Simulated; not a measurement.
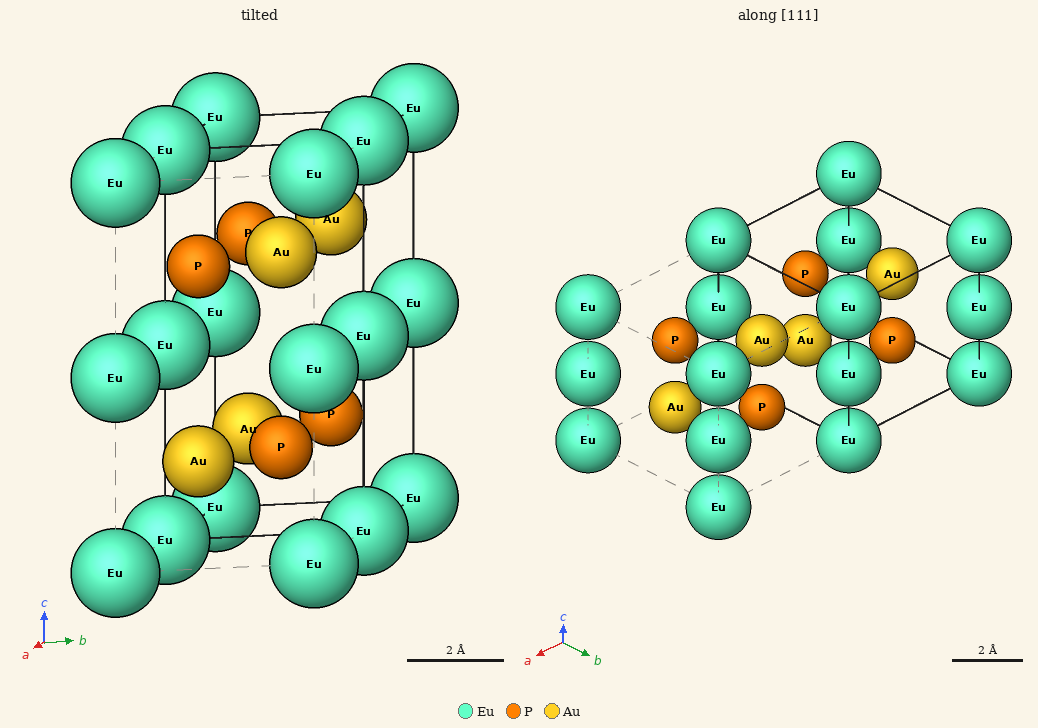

The figure gives a spheres-only picture of the atoms, viewed slightly off an axis and along [111]. The conventional unit cell (solid box) is repeated to 2×1×1 cells.

Describe the arrangement of the atoms.

- The formula is EuPAu.
- It is primitive hexagonal, space group P6_3/mmc (No. 194).
- Its structure type: ZrBeSi type.
- It has 6 atoms to the cell (2 Eu, 2 P, 2 Au).
- Each Eu atom is coordinated by six P and six Au (about 3.2 Å to P, 3.2 Å to Au). P is coordinated by six Eu and three Au (about 3.2 Å to Eu, 2.5 Å to Au). Each Au atom is coordinated by six Eu and three P (about 3.2 Å to Eu, 2.5 Å to P).

It goes back to a structure as deposited in the Crystallography Open Database. Earlier steps of the study, as a rule a relaxation of our own, may have changed the cell and positions, so they can lie some per cent off the listed ones. The program was used for an electronic-structure calculation on it.

At this level of theory the run's own cell isn't at rest (stretched, at -5 GPa), so its distances can differ from those at equilibrium, the more so the softer the solid.

Run time: the PBEsol single point behind this (6 atoms in its input) took 3.2 s (wall time) on 8 threads of Intel Xeon 6975P-C (Granite Rapids), with a peak memory of 0.82 GiB. The host was shared, so the time is rough. The program was a development build.
